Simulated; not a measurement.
## Single-point calculation of CaGaSiH (part 1 of 2)

The run: single-point calculation of CaGaSiH (P3m1, 4 atoms in the cell). Method and program: DFT, HSE06, plane waves, PAW, no spin polarisation (unnamed code).

The structure derives from an entry of the Crystallography Open Database. The geometry comes from this level: r2SCAN. Figures and captions count atoms from 1; the log counts them from 0 in places.

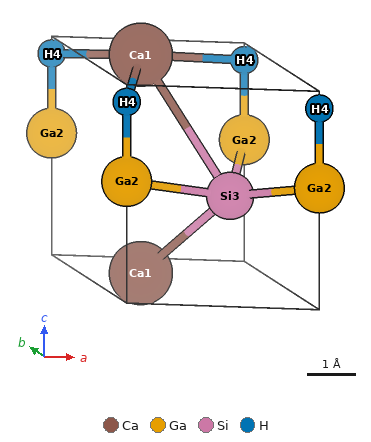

The structure as given in the input (ball-and-stick view of the cell of the calculation, seen slightly off an axis; atoms are numbered from 1 in the order of the input).

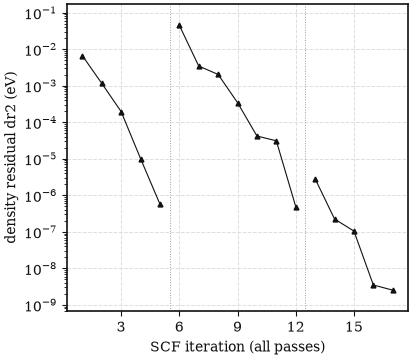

Convergence of the self-consistent field: density residual dr2 against the SCF iteration. The run starts with a semilocal functional; after that each stretch between dotted lines is one SCF of the hybrid functional between two exact rebuilds of the exchange operator by the outer loop. Early passes are stopped at a loose threshold. The passes take 5, 7 and 5 iterations.

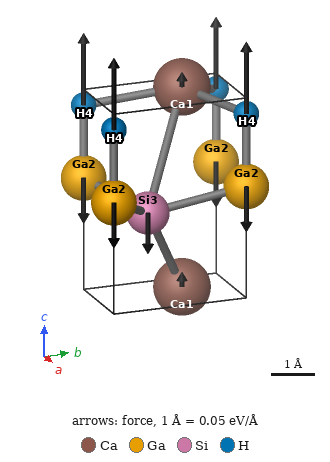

Forces on the atoms as black arrows (ball-and-stick view of the cell of the calculation, seen slightly off an axis; atoms are numbered from 1 in the order of the input). The largest act on H4 (0.09 eV/Å); Ga2 (0.05 eV/Å); Si3 (0.05 eV/Å). The geometry is not a stationary point of this energy.

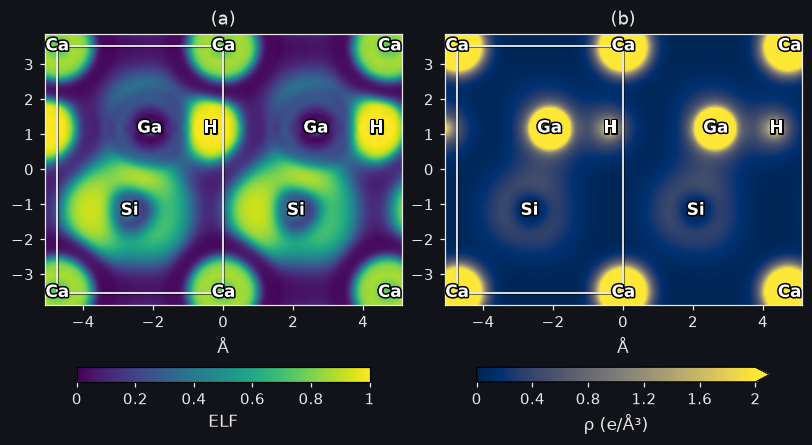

(a) electron localisation function; (b) valence charge density (pseudo) on the (110) plane of the conventional cell. Atoms in the plane: Ca, Ga, Si and H. Ga–H (1.73 Å): ρ is about 0.64 e/Å³ halfway, with its minimum of 0.53 e/Å³ about 1.1 Å from Ga; the ELF climbs to about 1 towards the hydrogen, as it does in any bond to H. Ca–H (2.38 Å): the density is about 0.16 e/Å³ at the midpoint, with its minimum of 0.14 e/Å³ about 1.3 Å from Ca; the ELF climbs to about 1 towards the hydrogen. Ga–Si (2.42 Å): ρ is about 0.46 e/Å³ halfway; the ELF peaks at about 0.90 between the atoms, which marks a shared electron pair. Ca–Si (3.14 Å): ρ is about 0.13 e/Å³ halfway, with its minimum of 0.11 e/Å³ about 1.4 Å from Ca; the ELF is about 0.35 at the midpoint. Ca–Si (3.56 Å): the density is about 0.09 e/Å³ at the midpoint, with its minimum of 0.07 e/Å³ about 1.5 Å from Ca; the ELF peaks at about 0.70 in the valence shell of Si, 1.1 Å from its nucleus, and drops to about 0.05 between the two atoms. Away from the nuclei the density in this plane falls to 0.04 e/Å³ at its lowest. The strong features right at Ca lie inside the PAW spheres (semicore, d or f shells) and say nothing about bonding. In a PAW calculation such maps are meaningful between the atoms, not at the nuclei.

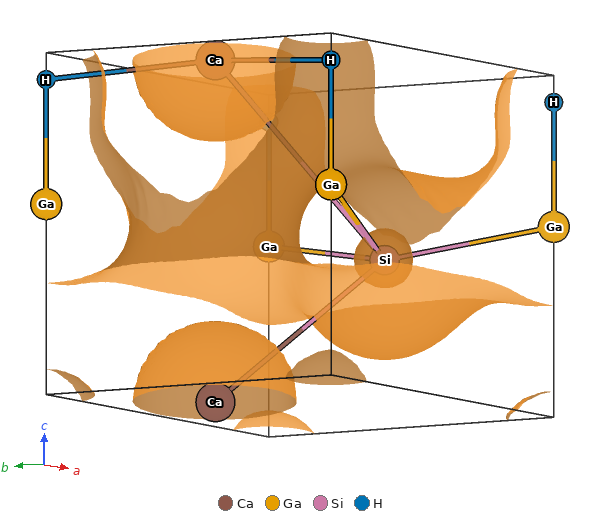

Isosurface of the valence pseudo-density at 0.2 e/Å³ (orange), seen at an oblique angle. Sticks mark near contacts. The outline is the cell set on symmetry axes. At this value the density is joined into sheets; it holds about 85 % of the electrons treated as valence (semicore included). It is pinched off along the Ca–H (2.38 Å) and Ca–Si (3.14 Å) contacts. On the grid the lowest density along these lines, outside the cores, is 0.53 e/Å³ (Ga–H, 1.73 Å), 0.14 e/Å³ (Ca–H, 2.38 Å), 0.46 e/Å³ (Ga–Si, 2.42 Å) and 0.11 e/Å³ (Ca–Si, 3.14 Å).

The input and output of the run follow.

## Input
```yaml
crystal:
  lattice:
    - [4.0679772991, 0.0, 0.0]
    - [-2.0339886496, 3.5229716831, 0.0]
    - [0.0, 0.0, 4.7508591049]
  atoms:
    - { symbol: Ca, position: [0.3333333333, 0.6666666667, -0.0002642747] }
    - { symbol: Ga, position: [0.0, 0.0, 0.5569730058] }
    - { symbol: Si, position: [0.6666666667, 0.3333333333, 0.4375134688] }
    - { symbol: H, position: [0.0, 0.0, 0.9212778003] }
kpoints:
  mp_grid: { grid: [6, 6, 4] }
  band_path:
    path:
      - [0.0, 0.0, 0.0]
      - [0.5, 0.0, 0.0]
      - [0.3333333333, 0.3333333333, 0.0]
      - [0.0, 0.0, 0.5]
      - [0.5, 0.0, 0.5]
      - [0.3333333333, 0.3333333333, 0.5]
      - [0.0, 0.5, 0.0]
    npoints: 1
hamiltonian:
  xc: hse06
scf:
  occupations: { method: fixed }
  n_extra_bands: 5
output:
  forces: true
  stress: true
  eigenvalues: true
  write_density: true
  write_potential: true
  elf: true
  volumetric_format: npy
```

Launched with:
```bash
dft run input.yaml --threads 4 --pin off --max-ram 5529MiB --backend cpu --events-out ev --progress --plain --runs-dir out
```

## Output
```
Warning: output.stress: scf.convergence.dr2_threshold = 1e-7 eV (the SCF's general default) is looser than the 4e-10 eV advised for a printed stress (1e-10 eV for each atom of the cell: 4). What an SCF threshold leaves in a stress goes as its square root, and in the free energy as the threshold itself, and one threshold admits the most on a small cell: of the crystals measured, under no hybrid functional and no lock of the moments, on runs that ended without the residual-converged pass, on stresses that held no estimate of that error, the worst erred by over 100 MPa in a component at 1e-7 eV an atom and by under 5 at 1e-10. Set scf.convergence.dr2_threshold to 4e-10 eV or tighter. The threshold is an SCF's pass mark: one that does not reach it within its budget of iterations ends unconverged, or closes short of it on a stop that the run arms, and scf.convergence.dr2_threshold's page says what that costs each kind of run
Warning: output.stress: scf.exx.energy_threshold = 1e-6 eV is looser than the 4e-8 eV advised for a stress under a hybrid functional (1e-8 eV for each atom of the cell: 4). Every SCF of the exchange loop can meet its threshold on dr2 while the loop round them stops early: no threshold on dr2 bounds what that leaves in the stress. Set scf.exx.energy_threshold to 4e-8 eV or tighter. The threshold is the loop's pass mark: a loop that does not reach it within its budget of cycles ends unconverged, and scf.exx.energy_threshold's page has the law
scf.n_extra_bands = 5 over 14 filled bands (N_el = 28.0): the run solves 19 bands
Engine: dft, x86_64-unknown-linux-gnu
Pseudopotentials: kind: paw
Pseudopotential: Ca, paw, valence charge 10, recommended cutoff 420 eV (normal), Ca.paw
Pseudopotential: Ga, paw, valence charge 13, recommended cutoff 420 eV (normal), Ga.paw
Pseudopotential: Si, paw, valence charge 4, recommended cutoff 420 eV (normal), Si.paw
Pseudopotential: H, paw, valence charge 1, recommended cutoff 420 eV (normal), H.paw
Functional definition: HSE06
  parameter a = 0.25
  parameter omega = 0.11/bohr
  exchange = pbe_x - a*pbe_x_sr(omega) + a*exact_x_sr(omega)
  correlation = pbe_c
davidson cushion auto → on  (no smearing: the cushion is to keep the highest requested band from converging to the state above it; pin scf.eigensolver.cushion to override)
Crystal: 4 atoms, lattice volume = 68.086 Å³
Basis set: ecut = 420 eV, 1323 PW (Γ), exchange–correlation on 60×60×64 points (8 copies of the dense FFT grid, shifted against one another)
Bands: 19, of which v1, the nominal top of the filled ones, is band 14 counted from 1 (13 counted from 0)
Symmetry: 6 space group operations
Space group: P3m1 (ITA 156), of the structure as read, at distance tolerance 4.1e-5 Å
k-points: 24 of 144 (time reversal used)
Non-local potential: Ca, projectors of the file, l = 0: 3, l = 1: 2, l = 2: 2
Non-local potential: Ga, projectors of the file, l = 0: 2, l = 1: 2, l = 2: 3, l = 3: 1
Non-local potential: Si, projectors of the file, l = 0: 2, l = 1: 2, l = 2: 2
Non-local potential: H, projectors of the file, l = 0: 2, l = 1: 1
PAW form: soft (Blöchl's): semilocal exchange-correlation on the pseudo side does not see the compensation charge
PAW frozen core: Ca, regenerated for the run's functional, and the local potential with it (the file was generated under x = pbe(κ = 0.804, μ = 0.2195149727645171), c = pbe(β = 0.06672455060314922))
PAW frozen core: Ga, regenerated for the run's functional, and the local potential with it (the file was generated under x = pbe(κ = 0.804, μ = 0.2195149727645171), c = pbe(β = 0.06672455060314922))
PAW frozen core: Si, regenerated for the run's functional, and the local potential with it (the file was generated under x = pbe(κ = 0.804, μ = 0.2195149727645171), c = pbe(β = 0.06672455060314922))
PAW one-centre angular grid: Ca, 110 points (default); XC on 64 Gauss nodes
PAW one-centre angular grid: Ga, 590 points (default); XC on 64 Gauss nodes
PAW one-centre angular grid: Si, 110 points (default); XC on 64 Gauss nodes
PAW one-centre angular grid: H, 110 points (default); XC on 64 Gauss nodes
Initial density: superposition of atomic densities (neutral atoms: chi_scale 0, normalization atom), corrected by the library's trained network
Initial wavefunctions: pseudopotential atomic-orbital guess
Functional: x = pbe(κ = 0.804, μ = 0.2195149727645171), c = pbe(β = 0.06672455060314922), warm-up for x = pbe(κ = 0.804, μ = 0.2195149727645171) + 0.25 (exact − pbe) at short range (hse, ω = 0.20786987370883472 Å⁻¹), c = pbe(β = 0.06672455060314922); HSE06 as pw.x's `hse` composes it (authors' and Libxc's form: `xc: wpbeh`)
SCF iter   1: F=—  HF=-6253.044024 eV  |F-HF|=—  |Δ(HF+E_count)|=         —  Δρ=2.99e-3  dr2=6.69e-3  ethr=1.77e-3  ⟨swp⟩=11.6  Hψ=2542  notcnv=0
preconditioner: auto → none  [insulator: Δε(μ)=0.249 eV  Ē_g=15.546 eV  n_scr=20 (ndim 8)  ℏωp=22.9 eV  f_vac=0.000]
SCF iter   2: F=—  HF=-6253.043541 eV  |F-HF|=—  |Δ(HF+E_count)|=   4.83e-4  Δρ=1.37e-3  dr2=1.17e-3  ethr=2.39e-5  ⟨swp⟩=3.8  Hψ=1324  notcnv=0  defer=9
SCF iter   3: F=—  HF=-6253.043676 eV  |F-HF|=—  |Δ(HF+E_count)|=   1.35e-4  Δρ=4.50e-4  dr2=1.97e-4  ethr=4.17e-6  ⟨swp⟩=4.2  Hψ=1433  notcnv=0  defer=3
iter 4 solved again at ethr=3.63e-8 eV; its pass at ethr=7.02e-7 eV (dr2=1.02e-5 eV) is discarded
SCF iter   4: F=—  HF=-6253.043583 eV  |F-HF|=—  |Δ(HF+E_count)|=   9.34e-5  Δρ=1.69e-4  dr2=1.02e-5  ethr=3.63e-8  ⟨swp⟩=2.8  Hψ=2522  notcnv=0  defer=1
SCF iter   5: F=-6253.043584 eV  HF=-6253.043584 eV  |F-HF|=1.24e-7  |Δ(HF+E_count)|=   1.36e-6  Δρ=3.24e-5  dr2=5.77e-7  ethr=3.63e-8  ⟨swp⟩=3.2  Hψ=1200  notcnv=0  defer=2
SCF 1 stopped early in 5 iterations: F = -6253.043584 eV  dr2 = 5.77e-7
  greatest PAW one-centre occupation: 0.995 electrons in one spin orbital (limit 2), on the Ca atom at site 0 (counted from 0), in its partial waves of l = 0
Initial density: handed on by an earlier stage of this run
Initial wavefunctions: those handed on with the density
Functional: x = pbe(κ = 0.804, μ = 0.2195149727645171) + 0.25 (exact − pbe) at short range (hse, ω = 0.20786987370883472 Å⁻¹), c = pbe(β = 0.06672455060314922); HSE06 as pw.x's `hse` composes it (authors' and Libxc's form: `xc: wpbeh`)
Exchange kernel: α = 0.2500, screened, ω = 0.2079 Å⁻¹, Wigner–Seitz truncation, v(0) = 1045.9043 eV·Å³, q-mesh 6×6×4, nearest image of the exchange supercell L = 19.00 Å, pair-density grid 18×18×20, without the augmentation charges, whose exchange is taken in its separable form by FFT convolution over the k-point mesh (sized by the pseudopotential files, 24×24×32 at the most), smooth part of the exact exchange by density-matrix convolution
Frozen-core exchange: fock
```

Run time: the HSE06 single point behind this (4 atoms in its input) took 21 s (wall time) on 4 threads of AMD EPYC 9R45 (Zen 5), with a peak memory of 2 GiB. The host was shared, so the time is rough. The unnamed code was a development build.
